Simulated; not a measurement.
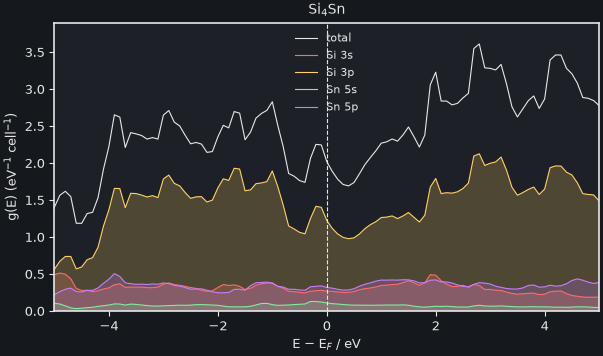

Density of states. Energies are counted from the Fermi level. The partial curves are projected on Löwdin-orthogonalised atomic shells.

The material is Si₄Sn, space group Cmmm (No. 65), 5 atoms in the cell; a = 5.61 Å, b = 5.61 Å, c = 3.29 Å, α = 90.00°, β = 90.00°, γ = 94.14°.

DFT PBE, scalar-relativistic, plane waves, PAW, no spin polarisation, 8×8×12 k mesh, 420 eV cutoff.

### What is the density of states at the Fermi level?

It is a metal. The density of states at the Fermi level is about 2 per eV and cell (mean within 0.25 eV), or 0.41 per atom.

### What carries the states at the Fermi level?

By projected weight, the states within 0.3 eV of the Fermi level are Si 3p (65 %), Sn 5p (15 %) and Si 3s (15 %).

The structure is an invented one, so it need not be a known or stable phase.

Run time: the PBE single point behind this (5 atoms in its input) took 1.7 min of wall time on one thread of Intel Xeon at 2.7 GHz, with a peak memory of 0.71 GiB. The host was shared, and the program was a development build.
